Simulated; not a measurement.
Run report: BSi2H7S, molecular dynamics (part 1 of 2)

The run: molecular dynamics of BSi2H7S. Method and program: RKS PBE-d4/def2-SVP.

The geometry comes from this level: PBE0-D4/def2-TZVP. Figures and captions count atoms from 1; the log counts them from 0 in places.

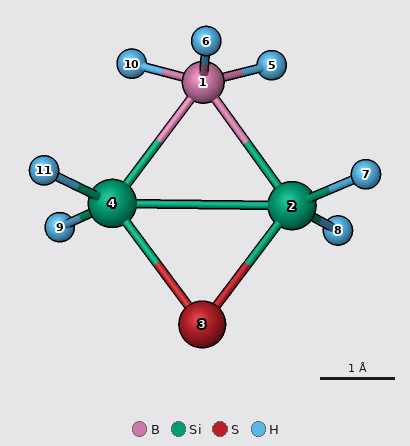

*The starting structure (ball-and-stick view, seen at a tilt; atoms are numbered from 1 in the order of the input).*

## Input file
```yaml
crystal:
  periodic: [false, false, false]
  atoms:
    - {symbol: B, position_ang: [-0.989390, 0.384417, -0.245277]}
    - {symbol: Si, position_ang: [1.040506, 0.808239, -0.320738]}
    - {symbol: S, position_ang: [2.032399, -0.559212, 0.998394]}
    - {symbol: Si, position_ang: [0.015846, -1.195541, 0.648566]}
    - {symbol: H, position_ang: [-0.835821, 0.959010, -1.304956]}
    - {symbol: H, position_ang: [-1.467036, 1.050992, 0.627513]}
    - {symbol: H, position_ang: [1.079687, 2.205576, 0.158497]}
    - {symbol: H, position_ang: [1.581500, 0.688039, -1.694227]}
    - {symbol: H, position_ang: [-0.004446, -2.413602, -0.193762]}
    - {symbol: H, position_ang: [-1.632333, -0.601403, -0.548158]}
    - {symbol: H, position_ang: [-0.755613, -1.383516, 1.894848]}
basis:
  gaussian: {orbitals: def2-SVP}
hamiltonian: {xc: {name: PBE}, dispersion: d4}
md: {timestep: 0.5 fs, n_steps: 20, ensemble: nvt_nose_hoover, temperature: 500, initial_velocities: maxwell_boltzmann, seed: 721}
```

Launched with:
```bash
dft run in.yaml --threads 4 --pin off --events-out ev --progress --plain --max-ram 10444MiB
```

## Log
```
Functional definition: PBE
  name "PBE"
  cite "Perdew, Burke & Ernzerhof, Phys. Rev. Lett. 77, 3865 (1996) doi:10.1103/PhysRevLett.77.3865"
  parent pbe
  parameter kappa = 0.804
  parameter beta = 0.06672455060314922
  exchange = pbe_x(kappa = kappa, mu = beta*pi^2/3)
  correlation = pbe_c(beta = beta)
1157 factors; their error is unknown
mean field evaluation 1: about -27353.2252 eV, gradient 3.8e1 eV
mean field evaluation 2: about -27348.7937 eV, gradient 4.9e1 eV
mean field evaluation 4: about -27358.1362 eV, gradient 4.3e0 eV
mean field evaluation 8: about -27358.1136 eV, gradient 1.3e-1 eV
mean field evaluation 16: about -27358.1136 eV, gradient 3.4e-5 eV
mean field -27358.11360344 eV, -1005.3921309309 hartree, gradient 3.4e-5 eV, S^2 0.000000; 0 other end points of the search recorded, 0 dependent functions left out
the calculation of the forces begins
reference -27358.11363956 eV, -1005.3921322584 hartree; 28, 28 occupied and 75, 75 virtual orbitals, 1157 factors
md step     0: t =     0.00 fs  T =   500.0 K  F+E_penalty+E_count = -27358.43227592 eV  E_kin = 0.581670 eV  conserved = -27357.85060592 eV  (27 SCF iters)
these checks for a lower state are left out or cut short: starts, cluster_reference, orbital_swaps, neighbouring_geometries, increment
1157 factors; their error is unknown
mean field -27358.09405957 eV, -1005.3914127069 hartree, gradient 1.7e-5 eV, S^2 0.000000; 0 other end points of the search recorded, 0 dependent functions left out
[... from here on the field's lines of each further geometry are left out, up to the last ...]
md step     1: t =     0.50 fs  T =   483.6 K  F+E_penalty+E_count = -27358.41290554 eV  E_kin = 0.562546 eV  conserved = -27357.85035927 eV  (29 SCF iters, 3 dispersion substeps)
md step     2: t =     1.00 fs  T =   458.5 K  F+E_penalty+E_count = -27358.38339148 eV  E_kin = 0.533412 eV  conserved = -27357.84998017 eV  (28 SCF iters, 3 dispersion substeps)
md step     3: t =     1.50 fs  T =   429.9 K  F+E_penalty+E_count = -27358.34965430 eV  E_kin = 0.500100 eV  conserved = -27357.84955842 eV  (30 SCF iters, 3 dispersion substeps)
md step     4: t =     2.00 fs  T =   403.2 K  F+E_penalty+E_count = -27358.31821514 eV  E_kin = 0.469008 eV  conserved = -27357.84921741 eV  (29 SCF iters, 3 dispersion substeps)
md step     5: t =     2.50 fs  T =   382.8 K  F+E_penalty+E_count = -27358.29433062 eV  E_kin = 0.445287 eV  conserved = -27357.84906512 eV  (29 SCF iters, 3 dispersion substeps)
md step     6: t =     3.00 fs  T =   370.7 K  F+E_penalty+E_count = -27358.28035923 eV  E_kin = 0.431248 eV  conserved = -27357.84914710 eV  (29 SCF iters, 3 dispersion substeps)
md step     7: t =     3.50 fs  T =   365.9 K  F+E_penalty+E_count = -27358.27507943 eV  E_kin = 0.425713 eV  conserved = -27357.84942248 eV  (30 SCF iters, 3 dispersion substeps)
md step     8: t =     4.00 fs  T =   365.0 K  F+E_penalty+E_count = -27358.27429080 eV  E_kin = 0.424588 eV  conserved = -27357.84978499 eV  (30 SCF iters, 3 dispersion substeps)
md step     9: t =     4.50 fs  T =   363.1 K  F+E_penalty+E_count = -27358.27239894 eV  E_kin = 0.422400 eV  conserved = -27357.85011245 eV  (30 SCF iters, 3 dispersion substeps)
md step    10: t =     5.00 fs  T =   356.0 K  F+E_penalty+E_count = -27358.26426632 eV  E_kin = 0.414103 eV  conserved = -27357.85031363 eV  (30 SCF iters, 3 dispersion substeps)
md step    11: t =     5.50 fs  T =   340.8 K  F+E_penalty+E_count = -27358.24662817 eV  E_kin = 0.396469 eV  conserved = -27357.85035085 eV  (29 SCF iters, 3 dispersion substeps)
md step    12: t =     6.00 fs  T =   316.9 K  F+E_penalty+E_count = -27358.21871793 eV  E_kin = 0.368717 eV  conserved = -27357.85023778 eV  (30 SCF iters, 3 dispersion substeps)
md step    13: t =     6.50 fs  T =   285.7 K  F+E_penalty+E_count = -27358.18212913 eV  E_kin = 0.332398 eV  conserved = -27357.85001585 eV  (30 SCF iters, 3 dispersion substeps)
md step    14: t =     7.00 fs  T =   250.0 K  F+E_penalty+E_count = -27358.14019429 eV  E_kin = 0.290789 eV  conserved = -27357.84973886 eV  (29 SCF iters, 3 dispersion substeps)
md step    15: t =     7.50 fs  T =   213.3 K  F+E_penalty+E_count = -27358.09716554 eV  E_kin = 0.248092 eV  conserved = -27357.84945689 eV  (30 SCF iters, 3 dispersion substeps)
md step    16: t =     8.00 fs  T =   179.4 K  F+E_penalty+E_count = -27358.05742982 eV  E_kin = 0.208652 eV  conserved = -27357.84920926 eV  (30 SCF iters, 3 dispersion substeps)
md step    17: t =     8.50 fs  T =   151.6 K  F+E_penalty+E_count = -27358.02487690 eV  E_kin = 0.176332 eV  conserved = -27357.84902330 eV  (29 SCF iters, 3 dispersion substeps)
md step    18: t =     9.00 fs  T =   132.4 K  F+E_penalty+E_count = -27358.00245343 eV  E_kin = 0.154063 eV  conserved = -27357.84891469 eV  (29 SCF iters, 3 dispersion substeps)
md step    19: t =     9.50 fs  T =   123.4 K  F+E_penalty+E_count = -27357.99189310 eV  E_kin = 0.143574 eV  conserved = -27357.84889091 eV  (30 SCF iters, 3 dispersion substeps)
the calculation of the forces begins
reference -27357.67763588 eV, -1005.3761094186 hartree; 28, 28 occupied and 75, 75 virtual orbitals, 1157 factors
1157 factors; their error is unknown
mean field evaluation 192: about -27357.6776 eV, gradient 1.7e-5 eV
mean field -27357.67759956 eV, -1005.3761080840 hartree, gradient 1.8e-5 eV, S^2 0.000000; 1 other end points of the search recorded, 0 dependent functions left out
the calculation of the forces begins
reference -27357.67763588 eV, -1005.3761094186 hartree; 28, 28 occupied and 75, 75 virtual orbitals, 1157 factors
md step    20: t =    10.00 fs  T =   124.9 K  F+E_penalty+E_count = -27357.99358624 eV  E_kin = 0.145257 eV  conserved = -27357.84895156 eV  (28 SCF iters, 3 dispersion substeps)
```

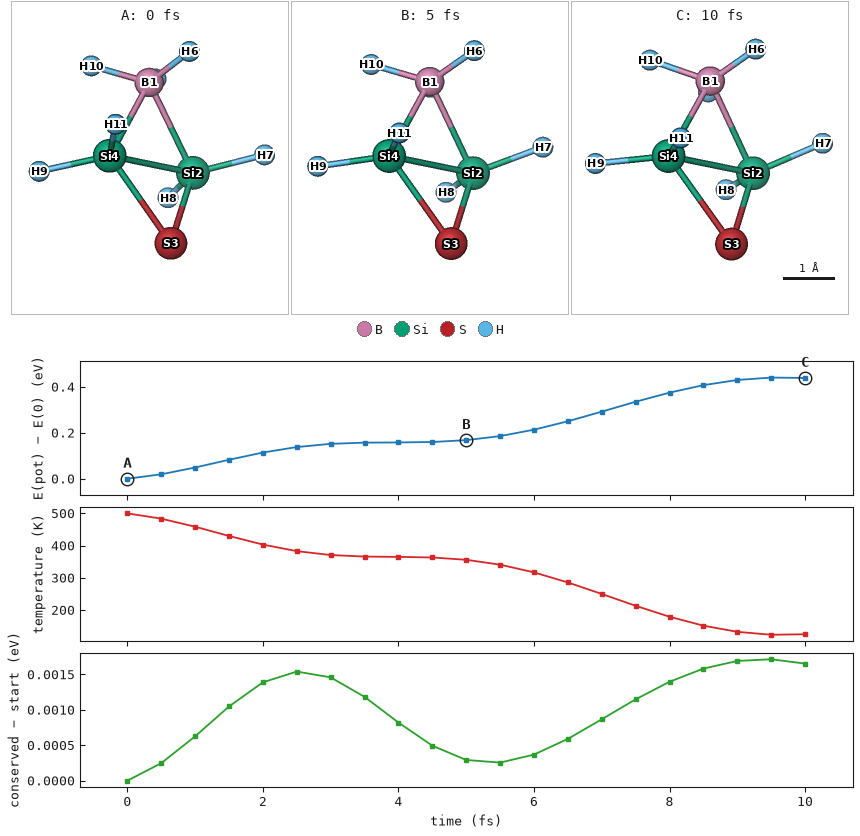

*Frames of the molecular dynamics (ball-and-stick, seen at a tilt) above the curves, on which the letters mark them.*

The trajectory kept here has 21 frames over 10 fs. The temperature starts at 500 K, ranges from 123 to 500 K and averages 225 K over the second half. The potential energy ends 0.439 eV above its first value. The conserved quantity stays within 0.0017 eV. After an unweighted best fit of the last frame on the first, the root-mean-square displacement is 0.19 Å, and H11 has moved furthest (0.32 Å).

```
Total energy: -27357.99362255 eV, -1005.3877217147 hartree
Atom 0 at    -1.021058     0.399675    -0.192200 Å, force     0.162845    -0.739944    -1.782058 eV/Å
Atom 1 at     1.048097     0.815949    -0.335493 Å, force    -0.478745     0.634551    -0.339167 eV/Å
Atom 2 at     2.045016    -0.564472     1.027937 Å, force     0.450694     0.462691    -0.554765 eV/Å
Atom 3 at     0.011263    -1.209827     0.628704 Å, force    -0.870829    -0.423454     1.004462 eV/Å
Atom 4 at    -0.628121     0.771000    -1.403357 Å, force    -0.555425     0.041730     1.292118 eV/Å
Atom 5 at    -1.461818     1.222588     0.574708 Å, force    -0.211839    -0.004133    -0.028841 eV/Å
Atom 6 at     0.873949     2.300070    -0.012753 Å, force     0.476914    -0.513500     0.223997 eV/Å
Atom 7 at     1.423623     0.730597    -1.786417 Å, force     0.557653    -0.178972     0.096273 eV/Å
Atom 8 at    -0.164728    -2.388870    -0.333852 Å, force     0.292639     0.203527     0.484886 eV/Å
Atom 9 at    -1.725762    -0.515586    -0.735148 Å, force     0.273538     0.616711     0.670150 eV/Å
Atom 10 at    -0.496677    -1.427822     2.092253 Å, force    -0.097444    -0.099207    -1.067055 eV/Å
Dipole moment:     0.003996    -0.027316    -0.121413 e Å
```

## Trajectory as extended XYZ (Å, eV, eV/Å), 19 of the 21 frames kept, from step=0 to step=20
```
11
Properties=species:S:1:pos:R:3:forces:R:3 step=0 time_fs=0.0 energy=-27358.43228 temperature=500.0
B    -0.9894    0.3844   -0.2453    0.1752  -0.0400   0.1013
Si    1.0405    0.8082   -0.3207   -0.1628   0.1174  -0.1286
S     2.0324   -0.5592    0.9984    0.7000  -0.1634   0.4016
Si    0.0158   -1.1955    0.6486   -0.2283  -0.0121  -0.0658
H    -0.8358    0.9590   -1.3050   -0.0331   0.1487  -0.3412
H    -1.4670    1.0510    0.6275   -0.1868   0.2400   0.2986
H     1.0797    2.2056    0.1585    0.0241   0.3461   0.1047
H     1.5815    0.6880   -1.6942    0.1433  -0.0125  -0.3351
H    -0.0044   -2.4136   -0.1938   -0.0091  -0.3106  -0.1909
H    -1.6323   -0.6014   -0.5482   -0.2363  -0.2481  -0.1487
H    -0.7556   -1.3835    1.8948   -0.1863  -0.0655   0.3040
11
Properties=species:S:1:pos:R:3:forces:R:3 step=1 time_fs=0.5 energy=-27358.41291 temperature=483.6
B    -0.9915    0.3854   -0.2442    0.2604  -0.0525   0.5167
Si    1.0410    0.8085   -0.3209   -0.1655   0.0197  -0.2439
S     2.0325   -0.5595    0.9998    0.7178  -0.1222   0.3521
Si    0.0158   -1.1964    0.6477   -0.1423   0.1134  -0.1956
H    -0.8247    0.9363   -1.2955    0.0029   0.3628  -0.6626
H    -1.4641    1.0615    0.6283   -0.1772   0.1907   0.2278
H     1.0644    2.2067    0.1452    0.0534   0.4042   0.1487
H     1.5699    0.6916   -1.7058    0.1320  -0.0199  -0.2264
H    -0.0146   -2.4058   -0.2000    0.0026  -0.3762  -0.2193
H    -1.6275   -0.5892   -0.5587   -0.3693  -0.4162  -0.1646
H    -0.7325   -1.3814    1.8957   -0.3151  -0.1037   0.4671
11
Properties=species:S:1:pos:R:3:forces:R:3 step=2 time_fs=1.0 energy=-27358.38339 temperature=458.5
B    -0.9935    0.3864   -0.2429    0.3181  -0.0557   0.9227
Si    1.0416    0.8088   -0.3211   -0.1631  -0.0552  -0.3621
S     2.0327   -0.5599    1.0013    0.7336  -0.0806   0.3012
Si    0.0158   -1.1972    0.6469   -0.0724   0.2157  -0.3178
H    -0.8135    0.9145   -1.2877    0.0452   0.5577  -0.9639
H    -1.4616    1.0724    0.6297   -0.1609   0.1307   0.1425
H     1.0493    2.2087    0.1323    0.0815   0.4408   0.1843
H     1.5587    0.6952   -1.7178    0.1191  -0.0266  -0.1076
H    -0.0248   -2.3990   -0.2068    0.0141  -0.4250  -0.2356
H    -1.6236   -0.5780   -0.5695   -0.4875  -0.5620  -0.1770
H    -0.7101   -1.3796    1.8977   -0.4276  -0.1399   0.6132
11
Properties=species:S:1:pos:R:3:forces:R:3 step=3 time_fs=1.5 energy=-27358.34965 temperature=429.9
B    -0.9955    0.3874   -0.2415    0.3483  -0.0506   1.2772
Si    1.0421    0.8091   -0.3213   -0.1584  -0.1031  -0.4782
S     2.0329   -0.5603    1.0028    0.7470  -0.0388   0.2494
Si    0.0157   -1.1980    0.6461   -0.0246   0.2903  -0.4220
H    -0.8022    0.8940   -1.2822    0.0877   0.7179  -1.2132
H    -1.4595    1.0836    0.6313   -0.1410   0.0646   0.0493
H     1.0344    2.2118    0.1197    0.1086   0.4529   0.2110
H     1.5477    0.6986   -1.7301    0.1071  -0.0331   0.0158
H    -0.0350   -2.3931   -0.2142    0.0260  -0.4547  -0.2377
H    -1.6208   -0.5682   -0.5809   -0.5826  -0.6730  -0.1816
H    -0.6887   -1.3780    1.9011   -0.5181  -0.1724   0.7300
11
Properties=species:S:1:pos:R:3:forces:R:3 step=4 time_fs=2.0 energy=-27358.31821 temperature=403.2
B    -0.9974    0.3884   -0.2398    0.3539  -0.0391   1.5388
Si    1.0426    0.8094   -0.3216   -0.1535  -0.1218  -0.5881
S     2.0332   -0.5606    1.0043    0.7577   0.0027   0.1969
Si    0.0157   -1.1987    0.6452   -0.0033   0.3345  -0.4985
H    -0.7907    0.8752   -1.2796    0.1224   0.8300  -1.3789
H    -1.4578    1.0950    0.6332   -0.1202  -0.0032  -0.0455
H     1.0197    2.2160    0.1077    0.1355   0.4392   0.2289
H     1.5369    0.7020   -1.7424    0.0983  -0.0397   0.1384
H    -0.0450   -2.3884   -0.2221    0.0386  -0.4643  -0.2245
H    -1.6195   -0.5599   -0.5926   -0.6474  -0.7386  -0.1738
H    -0.6686   -1.3769    1.9063   -0.5819  -0.1997   0.8065
```

Cost: the run behind this (11 atoms in its input) needed 8.5 s (wall time) on 4 threads of AMD EPYC 9R45. The host was shared with other jobs. The program was a development build.
